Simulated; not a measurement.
# LuSe: phonon dispersion

LuSe (space group Fm3̄m, No. 225), a = 5.550 Å. The phonons were computed with PBEsol by density-functional perturbation theory on 3 × 3 × 3 wavevectors (a plane-wave cutoff of 420 eV and 12 × 12 × 12 k-points), at the computed lattice constants. The density of states is smoothed a little.

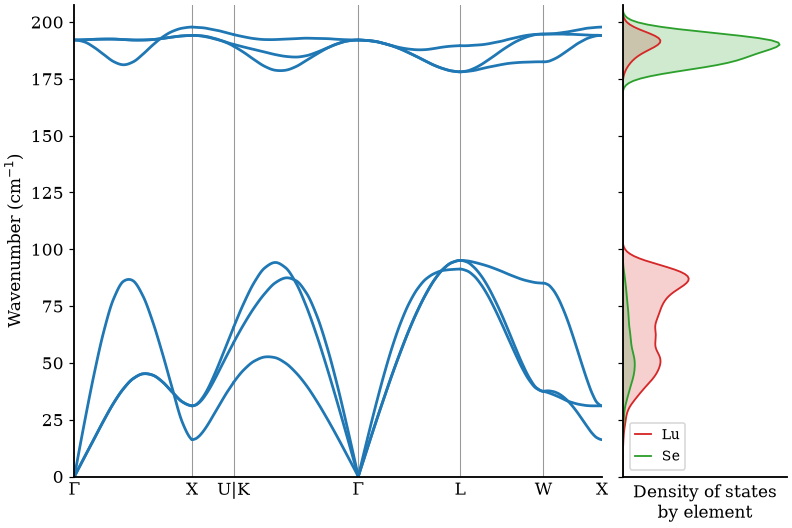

**What is the highest frequency on the path, in cm⁻¹ and in meV?** 198 cm⁻¹, which is 24.5 meV.

**How many atoms does the primitive cell hold, judging by the number of branches?** Two: there are 6 branches, three for each atom.

**What do the slopes of the acoustic branches at Γ tell?** The slopes of the acoustic branches next to Γ give speeds of sound towards X of 1.7 km/s for the two transverse waves and 4.6 km/s for the longitudinal one.

**What is the widest gap in the spectrum on these lines?** It runs from 95.1 to 178 cm⁻¹, with three branches below it.

Under the gap Lu carries about 85 % of the kinetic energy, over it Se carries about 85 %.

Cost of the run (DFPT phonons, PBEsol, LuSe, 2 atoms, k-mesh 12×12×12, cutoff 420 eV, q-mesh 3×3×3): 3.8 min of wall time on 2 threads of Intel Xeon Platinum 8488C (Sapphire Rapids), shared host.
